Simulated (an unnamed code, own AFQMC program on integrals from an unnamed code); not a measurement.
# WHO (doublet): quantum Monte Carlo beside coupled cluster at distance W1–O2 = 2.881 Å, def2-SVP

Aim: compute WHO (doublet) with auxiliary-field quantum Monte Carlo on the same integrals as coupled cluster, and set the energies side by side.

The runs use the unnamed code, Gaussian basis, and an in-house AFQMC program on its integrals; all values are calculated; def2-SVP, frozen cores.

To be run: PBE (unrestricted); CCSD(T) on UHF; CCSDT(Q) on UHF; r2SCAN (unrestricted); PBE0 (unrestricted); B3LYP (unrestricted); B2PLYP (unrestricted); Phaseless AFQMC, CISD trial on UHF; CCSD(T) on ROHF.

19 further runs of the same task are left out: 4 for a known fault of the program, 15 that didn't finish.

### Step 1. The geometry

The geometry derives from a PBE0/def2-TZVP stationary point (not a proven minimum). One bond is set to the value named and the two fragments are kept rigid. No spin-orbit coupling is included. Elements past krypton take def2 core potentials.

3 atoms, charge 0, spin multiplicity 2.

Atoms are counted from 1 here; the program's logs count them from 0.

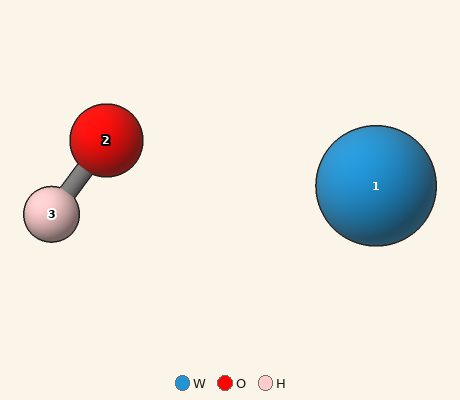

The geometry (tungsten blue, oxygen red, hydrogen pink); atoms are numbered from 1 in the order of the file.

### Step 2. PBE (unrestricted)

Contents of in.yaml:

```yaml
crystal:
  periodic: [false, false, false]
  atoms:
    - {symbol: W, position_ang: [0.000000, -0.155824, 2.081692]}
    - {symbol: O, position_ang: [0.000000, -0.338588, -0.793505]}
    - {symbol: H, position_ang: [0.000000, 0.494413, -1.288186]}
basis:
  gaussian: {orbitals: def2-SVP}
magnetization: {spin_polarized: true, initial_magnetization: 1}
hamiltonian: {xc: {name: PBE}}
output: {orbitals: {seedname: orbitals}}
```

Run with:

```sh
dft run in.yaml --threads 1 --pin off --events-out ev --progress --plain --max-ram 8192MiB --backend cpu
```

Output, shortened:

```text
Functional definition: PBE
  name "PBE"
  cite "Perdew, Burke & Ernzerhof, Phys. Rev. Lett. 77, 3865 (1996) doi:10.1103/PhysRevLett.77.3865"
  parent pbe
[...]
508 factors; their error is unknown
[...]
mean field -3878.99952387 eV, -142.5506032218 hartree, gradient 4.8e-6 eV, S^2 2.682549; 2 other end points of the search recorded, 0 dependent functions left out
reference -3878.99955929 eV, -142.5506045236 hartree; 12, 11 occupied and 39, 40 virtual orbitals, 508 factors
Total energy: -3878.99955929 eV, -142.5506045236 hartree
```

Run time: 16 s. Hardware: 1 thread of AMD EPYC 7R13 (Zen 3), shared host; peak memory 1.6 GiB.

From the report: ⟨S²⟩ of the determinant 2.683 (pure doublet: 0.75). The determinant is far from a pure spin state, so its energy mixes those of several spin states (harmless only where they are near-degenerate, as at dissociation).

### Step 3. CCSD(T) on UHF

in.yaml, as its differences from that of step 2:

```diff
@@ -9,3 +9,2 @@
 magnetization: {spin_polarized: true, initial_magnetization: 1}
-hamiltonian: {xc: {name: PBE}}
-output: {orbitals: {seedname: orbitals}}
+correlation: {method: ccsd_t, electrons: outside_noble_gas, hamiltonian_folder: ham}
```

Run with:

```sh
dft run in.yaml --threads 1 --pin off --events-out ev --progress --plain --max-ram 24576MiB --backend cuda --devices 0, --max-vram 18GiB
```

Output, shortened:

```text
Functional definition: HF
  name "HF"
  cite "Fock, Z. Phys. 61, 126 (1930) doi:10.1007/BF01340294"
  parent pbe
[...]
498 factors; integrals over basis functions are off by at most 6.0e-4 eV
[...]
mean field -3852.91517732 eV, -141.5920211669 hartree, gradient 1.7e-6 eV, S^2 3.216888; 36 other end points of the search recorded, 0 dependent functions left out
determinant -3852.91517732 eV, -141.5920211669 hartree, with singles and doubles -3860.31643652 eV, -141.8640124258 hartree
[...]
reference -3852.86807399 eV, -141.5902901515 hartree; 7, 6 occupied and 39, 40 virtual orbitals, 498 factors
second order -6.06858942 eV of doubles, -0.00000000 eV of singles
cycle   1  -6.60357079 eV  change   -5.3e-1 eV  update   7.7e-2
[...]
cycle  41  -7.66430121 eV  change   -1.3e-6 eV  update   3.5e-6
perturbative correction -1.19997982 eV, -0.0440984451 hartree
WARN: the results are in doubt because among natural orbitals the method converges to other amplitudes
Total energy: -3861.73235503 eV, -141.9160464711 hartree
In doubt: among natural orbitals the method converges to other amplitudes
```

Wall time 30 s (1 × NVIDIA H100 80GB HBM3 with 1 thread of AMD EPYC 7R13 (Zen 3), shared host); peak host memory 1.6 GiB.

From the report: ⟨S²⟩ of the determinant 3.239 (pure doublet: 0.75); correlation -8.8643 eV; T1 0.096; largest double amplitude 0.44. The determinant is far from a pure spin state, so its energy mixes those of several spin states (harmless only where they are near-degenerate, as at dissociation). Mind the lines of doubt at the end of the log.

This run also writes the integrals to the folder ham.

### Step 4. CCSDT(Q) on UHF

in.yaml, as its differences from that of step 3:

```diff
@@ -9,2 +9,2 @@
 magnetization: {spin_polarized: true, initial_magnetization: 1}
-correlation: {method: ccsd_t, electrons: outside_noble_gas, hamiltonian_folder: ham}
+correlation: {method: ccsdt_q, electrons: outside_noble_gas}
```

The command is unchanged.

Output:

```text
Functional definition: HF
  name "HF"
  cite "Fock, Z. Phys. 61, 126 (1930) doi:10.1007/BF01340294"
  parent pbe
  exchange = exact_x
  correlation = 0
894 factors; integrals over basis functions are off by at most 1.7e-7 eV
mean field evaluation 1: about -3841.9081 eV, gradient 3.5e1 eV
mean field evaluation 2: about -3841.9274 eV, gradient 3.5e1 eV
mean field evaluation 4: about -3847.5750 eV, gradient 9.9e0 eV
mean field evaluation 8: about -3848.6641 eV, gradient 1.8e0 eV
mean field evaluation 16: about -3852.7539 eV, gradient 3.1e0 eV
mean field evaluation 32: about -3852.8827 eV, gradient 5.2e-2 eV
mean field evaluation 64: about -3852.9072 eV, gradient 5.3e-2 eV
mean field evaluation 96: about -3852.9152 eV, gradient 8.4e-3 eV
mean field evaluation 128: about -3838.1939 eV, gradient 3.1e1 eV
mean field evaluation 160: about -3839.6191 eV, gradient 3.3e1 eV
mean field evaluation 192: about -3844.6021 eV, gradient 8.3e0 eV
mean field evaluation 224: about -3852.1988 eV, gradient 4.7e-2 eV
mean field evaluation 256: about -3852.5002 eV, gradient 4.8e-2 eV
mean field evaluation 288: about -3852.5143 eV, gradient 1.5e-2 eV
mean field evaluation 320: about -3846.4038 eV, gradient 1.3e1 eV
mean field evaluation 352: about -3852.8596 eV, gradient 5.8e-2 eV
mean field evaluation 384: about -3847.5126 eV, gradient 1.0e1 eV
mean field evaluation 416: about -3848.4607 eV, gradient 2.8e0 eV
mean field evaluation 448: about -3852.8353 eV, gradient 1.4e0 eV
mean field evaluation 480: about -3852.9150 eV, gradient 1.4e-1 eV
mean field evaluation 512: about -3852.8989 eV, gradient 1.3e0 eV
mean field evaluation 544: about -3852.8746 eV, gradient 2.0e-5 eV
mean field evaluation 576: about -3852.6958 eV, gradient 7.6e-3 eV
mean field evaluation 608: about -3852.9115 eV, gradient 7.1e-3 eV
mean field evaluation 640: about -3852.8819 eV, gradient 1.9e-1 eV
mean field evaluation 672: about -3852.9134 eV, gradient 1.1e-2 eV
mean field evaluation 704: about -3852.6633 eV, gradient 4.2e-1 eV
mean field evaluation 736: about -3852.8901 eV, gradient 2.8e-1 eV
mean field evaluation 768: about -3852.9034 eV, gradient 8.3e-2 eV
mean field evaluation 800: about -3852.9148 eV, gradient 1.9e-2 eV
mean field evaluation 832: about -3852.9152 eV, gradient 1.2e-1 eV
mean field evaluation 864: about -3852.8443 eV, gradient 2.7e0 eV
mean field evaluation 896: about -3852.8223 eV, gradient 4.9e-1 eV
mean field evaluation 928: about -3852.9142 eV, gradient 2.3e-1 eV
mean field evaluation 960: about -3852.9070 eV, gradient 2.5e-6 eV
mean field evaluation 992: about -3852.9127 eV, gradient 5.7e-2 eV
mean field evaluation 1024: about -3850.9970 eV, gradient 1.4e1 eV
mean field evaluation 1056: about -3852.4967 eV, gradient 1.7e0 eV
mean field evaluation 1088: about -3852.8672 eV, gradient 9.5e-2 eV
mean field evaluation 1120: about -3852.8617 eV, gradient 2.3e-1 eV
mean field evaluation 1152: about -3852.9061 eV, gradient 2.2e-1 eV
mean field evaluation 1184: about -3852.9138 eV, gradient 6.1e-2 eV
mean field evaluation 1216: about -3851.3695 eV, gradient 1.1e1 eV
mean field evaluation 1248: about -3849.9662 eV, gradient 5.6e0 eV
mean field evaluation 1280: about -3852.8650 eV, gradient 1.3e-2 eV
mean field evaluation 1312: about -3852.8816 eV, gradient 1.0e-1 eV
mean field evaluation 1344: about -3852.6833 eV, gradient 4.2e-1 eV
mean field evaluation 1376: about -3852.6491 eV, gradient 1.2e-2 eV
mean field evaluation 1408: about -3852.8930 eV, gradient 2.7e-2 eV
mean field evaluation 1440: about -3852.8790 eV, gradient 2.4e-1 eV
mean field evaluation 1472: about -3852.9025 eV, gradient 2.4e-1 eV
mean field evaluation 1504: about -3852.5695 eV, gradient 4.8e-2 eV
mean field evaluation 1536: about -3852.8561 eV, gradient 8.2e-2 eV
mean field evaluation 1568: about -3852.8166 eV, gradient 4.4e-1 eV
mean field evaluation 1600: about -3852.8709 eV, gradient 3.0e-1 eV
mean field evaluation 1632: about -3852.8821 eV, gradient 4.8e-1 eV
mean field evaluation 1664: about -3852.8185 eV, gradient 1.8e-1 eV
mean field evaluation 1696: about -3852.8918 eV, gradient 3.4e-1 eV
mean field evaluation 1728: about -3852.7959 eV, gradient 6.1e-1 eV
mean field evaluation 1760: about -3852.7269 eV, gradient 5.8e-1 eV
mean field evaluation 1792: about -3852.2776 eV, gradient 1.9e-1 eV
mean field evaluation 1824: about -3852.2642 eV, gradient 2.1e-1 eV
mean field evaluation 1856: about -3852.6597 eV, gradient 1.2e0 eV
mean field evaluation 1888: about -3852.5211 eV, gradient 5.9e-1 eV
mean field evaluation 1920: about -3852.6032 eV, gradient 1.9e0 eV
mean field evaluation 1952: about -3852.5599 eV, gradient 1.1e-3 eV
mean field evaluation 1984: about -3852.0574 eV, gradient 6.9e-1 eV
mean field evaluation 2016: about -3852.1385 eV, gradient 3.9e-3 eV
mean field evaluation 2048: about -3852.9015 eV, gradient 4.1e-2 eV
mean field evaluation 2080: about -3852.9073 eV, gradient 1.8e-2 eV
mean field evaluation 2112: about -3852.9006 eV, gradient 5.6e-2 eV
mean field evaluation 2144: about -3852.9054 eV, gradient 2.5e-1 eV
mean field evaluation 2176: about -3851.9339 eV, gradient 2.2e-1 eV
mean field evaluation 2208: about -3851.9122 eV, gradient 1.0e0 eV
mean field evaluation 2240: about -3852.6969 eV, gradient 1.3e-1 eV
mean field evaluation 2272: about -3852.7510 eV, gradient 3.2e-1 eV
mean field evaluation 2304: about -3852.0493 eV, gradient 2.2e0 eV
mean field evaluation 2336: about -3852.7194 eV, gradient 2.5e-1 eV
mean field evaluation 2368: about -3852.6680 eV, gradient 1.1e0 eV
mean field evaluation 2400: about -3852.6974 eV, gradient 3.6e-1 eV
mean field evaluation 2432: about -3851.6775 eV, gradient 3.2e0 eV
mean field evaluation 2464: about -3852.6607 eV, gradient 1.3e0 eV
mean field evaluation 2496: about -3851.9836 eV, gradient 3.0e-1 eV
mean field evaluation 2528: about -3851.4043 eV, gradient 2.8e0 eV
mean field evaluation 2560: about -3852.5498 eV, gradient 2.5e-1 eV
mean field evaluation 2592: about -3852.5204 eV, gradient 4.7e-1 eV
mean field evaluation 2624: about -3851.8280 eV, gradient 2.2e0 eV
mean field evaluation 2656: about -3852.6270 eV, gradient 4.0e-1 eV
mean field evaluation 2688: about -3852.6379 eV, gradient 3.4e-1 eV
mean field evaluation 2720: about -3852.0615 eV, gradient 4.1e-1 eV
mean field evaluation 2752: about -3850.7331 eV, gradient 1.4e1 eV
mean field evaluation 2784: about -3850.8196 eV, gradient 8.3e0 eV
mean field evaluation 2816: about -3849.0044 eV, gradient 1.3e1 eV
mean field evaluation 2848: about -3849.6458 eV, gradient 5.4e0 eV
mean field evaluation 2880: about -3850.0708 eV, gradient 1.0e1 eV
mean field evaluation 2912: about -3851.3694 eV, gradient 9.5e0 eV
mean field evaluation 2944: about -3849.7468 eV, gradient 9.5e0 eV
mean field evaluation 2976: about -3851.3826 eV, gradient 7.5e0 eV
mean field evaluation 3008: about -3851.3106 eV, gradient 1.1e1 eV
mean field evaluation 3040: about -3848.7926 eV, gradient 1.2e1 eV
mean field evaluation 3072: about -3852.4798 eV, gradient 2.6e-1 eV
mean field -3852.91529208 eV, -141.5920253840 hartree, gradient 1.4e-6 eV, S^2 3.216898; 36 other end points of the search recorded, 0 dependent functions left out
determinant -3852.91529208 eV, -141.5920253840 hartree, with singles and doubles -3860.31655159 eV, -141.8640166544 hartree
determinant -3852.90700535 eV, -141.5917208525 hartree, with singles and doubles -3860.30557874 eV, -141.8636134096 hartree
determinant -3852.87463890 eV, -141.5905314073 hartree, with singles and doubles -3860.30598088 eV, -141.8636281879 hartree
determinant -3852.86818296 eV, -141.5902941558 hartree, with singles and doubles -3860.00936052 eV, -141.8527275907 hartree
determinant -3852.82915988 eV, -141.5888600843 hartree, with singles and doubles -3859.92796039 eV, -141.8497361913 hartree
determinant -3852.81248445 eV, -141.5882472736 hartree, with singles and doubles -3859.97104841 eV, -141.8513196468 hartree
determinant -3852.69580908 eV, -141.5839595328 hartree, with singles and doubles -3860.06189071 eV, -141.8546580395 hartree
determinant -3852.68703946 eV, -141.5836372550 hartree, with singles and doubles -3860.05004701 eV, -141.8542227918 hartree
determinant -3852.64946144 eV, -141.5822562883 hartree, with singles and doubles -3860.06639003 eV, -141.8548233865 hartree
determinant -3852.56891374 eV, -141.5792962151 hartree, with singles and doubles -3859.89067919 eV, -141.8483661322 hartree
determinant -3852.55993370 eV, -141.5789662047 hartree, with singles and doubles -3859.87066029 eV, -141.8476304513 hartree
determinant -3852.51535429 eV, -141.5773279414 hartree, with singles and doubles -3860.11663301 eV, -141.8566697823 hartree
determinant -3852.27262802 eV, -141.5684079155 hartree, with singles and doubles -3859.59733070 eV, -141.8375857742 hartree
determinant -3852.13852324 eV, -141.5634796557 hartree, with singles and doubles -3859.37603298 eV, -141.8294532330 hartree
determinant -3851.67382730 eV, -141.5464023948 hartree, with singles and doubles -3859.58948404 eV, -141.8372974147 hartree
determinant -3851.66966134 eV, -141.5462492989 hartree, with singles and doubles -3859.59417663 eV, -141.8374698643 hartree
determinant -3852.91529208 eV, -141.5920253840 hartree, with singles and doubles -3861.02121023 eV, -141.8899123818 hartree
determinant -3852.90700535 eV, -141.5917208525 hartree, with singles and doubles -3861.02491077 eV, -141.8900483740 hartree
determinant -3852.87463890 eV, -141.5905314073 hartree, with singles and doubles -3860.96528272 eV, -141.8878570837 hartree
determinant -3852.86818296 eV, -141.5902941558 hartree, with singles and doubles -3860.53253094 eV, -141.8719537492 hartree
determinant -3852.82915988 eV, -141.5888600843 hartree, with singles and doubles -3860.47305055 eV, -141.8697678853 hartree
determinant -3852.81248445 eV, -141.5882472736 hartree, with singles and doubles -3860.55264151 eV, -141.8726927991 hartree
determinant -3852.69580908 eV, -141.5839595328 hartree, with singles and doubles -3860.36749876 eV, -141.8658889282 hartree
determinant -3852.68703946 eV, -141.5836372550 hartree, with singles and doubles -3860.35753478 eV, -141.8655227589 hartree
determinant -3852.64946144 eV, -141.5822562883 hartree, with singles and doubles -3860.36941517 eV, -141.8659593550 hartree
determinant -3852.56891374 eV, -141.5792962151 hartree, with singles and doubles -3860.28294642 eV, -141.8627816872 hartree
determinant -3852.55993370 eV, -141.5789662047 hartree, with singles and doubles -3860.24704690 eV, -141.8614624040 hartree
determinant -3852.51535429 eV, -141.5773279414 hartree, with singles and doubles -3861.18021762 eV, -141.8957557955 hartree
determinant -3852.27262802 eV, -141.5684079155 hartree, with no singles and doubles
determinant -3852.13852324 eV, -141.5634796557 hartree, with singles and doubles -3859.41082437 eV, -141.8307317930 hartree
determinant -3851.67382730 eV, -141.5464023948 hartree, with singles and doubles -3862.15482978 eV, -141.9315721319 hartree
determinant -3851.66966134 eV, -141.5462492989 hartree, with singles and doubles -3862.15647022 eV, -141.9316324168 hartree
5 core orbitals not correlated: weight in the atoms' cores, before any rotation towards them, 0.999 or more for the frozen orbitals, at most 0.000 for the correlated occupied ones
[... 1 line left out ...]
second order -6.06862281 eV of doubles, -0.00000000 eV of singles
[... 359 lines left out ...]
the amplitudes didn't converge, or were refused; trying again from the screening CCSD amplitudes
[... 374 lines left out ...]
Error: not converged in 300 cycles: update norm 2.198e-3, energy change -4.321e-4 eV, smallest ratio of the change in the update to the step in singles and doubles: 1.1e-2
```

Run time: 93 s. Hardware: 1 × NVIDIA H100 80GB HBM3 with 1 thread of AMD EPYC 7R13 (Zen 3), shared host; peak host memory 1.6 GiB.

The run did not converge; it gives no energy for the table.

### Step 5. r2SCAN (unrestricted)

in.yaml, as its differences from that of step 4:

```diff
@@ -9,2 +9,2 @@
 magnetization: {spin_polarized: true, initial_magnetization: 1}
-correlation: {method: ccsdt_q, electrons: outside_noble_gas}
+hamiltonian: {xc: {name: r2SCAN}}
```

Run with:

```sh
dft run in.yaml --threads 1 --pin off --events-out ev --progress --plain --max-ram 8192MiB --backend cpu
```

Output, shortened:

```text
Functional definition: r2SCAN
  name "r2SCAN"
  cite "Furness, Kaplan, Ning, Perdew & Sun, J. Phys. Chem. Lett. 11, 8208 (2020) doi:10.1021/acs.jpclett.0c02405"
  cite "Furness, Kaplan, Ning, Perdew & Sun, J. Phys. Chem. Lett. 11, 9248 (2020) doi:10.1021/acs.jpclett.0c03077"
  parent r2scan
[...]
508 factors; their error is unknown
[...]
mean field -3880.12406147 eV, -142.5919292165 hartree, gradient 5.7e-6 eV, S^2 2.946166; 21 other end points of the search recorded, 0 dependent functions left out
reference -3880.12408240 eV, -142.5919299857 hartree; 12, 11 occupied and 39, 40 virtual orbitals, 508 factors
Total energy: -3880.12408240 eV, -142.5919299857 hartree
```

Wall time 3.5 min (1 thread of AMD EPYC 7R13 (Zen 3), shared host); peak memory 1.6 GiB.

From the report: ⟨S²⟩ of the determinant 2.946 (pure doublet: 0.75). The determinant is far from a pure spin state, so its energy mixes those of several spin states (harmless only where they are near-degenerate, as at dissociation).

### Step 6. PBE0 (unrestricted)

in.yaml, as its differences from that of step 5:

```diff
@@ -9,2 +9,3 @@
 magnetization: {spin_polarized: true, initial_magnetization: 1}
-hamiltonian: {xc: {name: r2SCAN}}
+hamiltonian: {xc: {name: PBE0}}
+output: {orbitals: {seedname: orbitals}}
```

The command is unchanged.

Output, shortened:

```text
Functional definition: PBE0
  name "PBE0"
  cite "Adamo & Barone, J. Chem. Phys. 110, 6158 (1999) doi:10.1063/1.478522"
  cite "Perdew, Burke & Ernzerhof, Phys. Rev. Lett. 77, 3865 (1996) doi:10.1103/PhysRevLett.77.3865"
  parent pbe
[...]
498 factors; integrals over basis functions are off by at most 6.0e-4 eV
[...]
mean field -3877.44691641 eV, -142.4935459502 hartree, gradient 1.8e-6 eV, S^2 2.946495; 21 other end points of the search recorded, 0 dependent functions left out
reference -3877.44694280 eV, -142.4935469200 hartree; 12, 11 occupied and 39, 40 virtual orbitals, 498 factors
Total energy: -3877.44694280 eV, -142.4935469200 hartree
```

It took 2 min on 1 thread of AMD EPYC 7R13 (Zen 3), shared host; peak memory 1.6 GiB.

From the report: ⟨S²⟩ of the determinant 2.946 (pure doublet: 0.75). The determinant is far from a pure spin state, so its energy mixes those of several spin states (harmless only where they are near-degenerate, as at dissociation).

### Step 7. B3LYP (unrestricted)

in.yaml, as its differences from that of step 6:

```diff
@@ -9,3 +9,2 @@
 magnetization: {spin_polarized: true, initial_magnetization: 1}
-hamiltonian: {xc: {name: PBE0}}
-output: {orbitals: {seedname: orbitals}}
+hamiltonian: {xc: {name: B3LYP}}
```

Same command.

Output, shortened:

```text
Functional definition: B3LYP
  name "B3LYP"
  cite "Stephens, Devlin, Chabalowski & Frisch, J. Phys. Chem. 98, 11623 (1994) doi:10.1021/j100096a001"
  cite "Becke, Phys. Rev. A 38, 3098 (1988) doi:10.1103/PhysRevA.38.3098"
  cite "Lee, Yang & Parr, Phys. Rev. B 37, 785 (1988) doi:10.1103/PhysRevB.37.785"
  cite "Vosko, Wilk & Nusair, Can. J. Phys. 58, 1200 (1980) doi:10.1139/p80-159"
[...]
498 factors; integrals over basis functions are off by at most 6.0e-4 eV
[...]
mean field -3880.78450491 eV, -142.6162000652 hartree, gradient 3.6e-6 eV, S^2 2.815024; 24 other end points of the search recorded, 0 dependent functions left out
reference -3880.78469614 eV, -142.6162070929 hartree; 12, 11 occupied and 39, 40 virtual orbitals, 498 factors
Total energy: -3880.78469614 eV, -142.6162070929 hartree
```

Wall time 88 s (1 thread of AMD EPYC 7R13 (Zen 3), shared host); peak memory 1.6 GiB.

From the report: ⟨S²⟩ of the determinant 2.815 (pure doublet: 0.75). The determinant is far from a pure spin state, so its energy mixes those of several spin states (harmless only where they are near-degenerate, as at dissociation).

### Step 8. B2PLYP (unrestricted)

in.yaml, as its differences from that of step 7:

```diff
@@ -9,2 +9,3 @@
 magnetization: {spin_polarized: true, initial_magnetization: 1}
-hamiltonian: {xc: {name: B3LYP}}
+hamiltonian: {xc: {name: B2PLYP}}
+correlation: {electrons: outside_noble_gas}
```

The command is unchanged.

Output, shortened:

```text
Functional definition: B2PLYP
  name "B2PLYP"
  cite "Grimme, J. Chem. Phys. 124, 034108 (2006) doi:10.1063/1.2148954"
  cite "Becke, Phys. Rev. A 38, 3098 (1988) doi:10.1103/PhysRevA.38.3098"
  cite "Lee, Yang & Parr, Phys. Rev. B 37, 785 (1988) doi:10.1103/PhysRevB.37.785"
[...]
498 factors; integrals over basis functions are off by at most 6.0e-4 eV
[...]
mean field -3870.13256438 eV, -142.2247484711 hartree, gradient 2.3e-10 eV, S^2 3.032250; 21 other end points of the search recorded, 0 dependent functions left out
5 core orbitals not correlated: weight in the atoms' cores, before any rotation towards them, 1.000 or more for the frozen orbitals, at most 0.000 for the correlated occupied ones
reference -3870.13268218 eV, -142.2247528001 hartree; 7, 6 occupied and 39, 40 virtual orbitals, 498 factors
second order -8.21888043 eV of doubles, -0.00000000 eV of singles
Total energy: -3872.35177990 eV, -142.3063031370 hartree
```

It took 3 min on 1 thread of AMD EPYC 7R13 (Zen 3), shared host; peak memory 1.6 GiB.

From the report: ⟨S²⟩ of the determinant 3.032 (pure doublet: 0.75). The determinant is far from a pure spin state, so its energy mixes those of several spin states (harmless only where they are near-degenerate, as at dissociation).

[end of part 1 of 3]
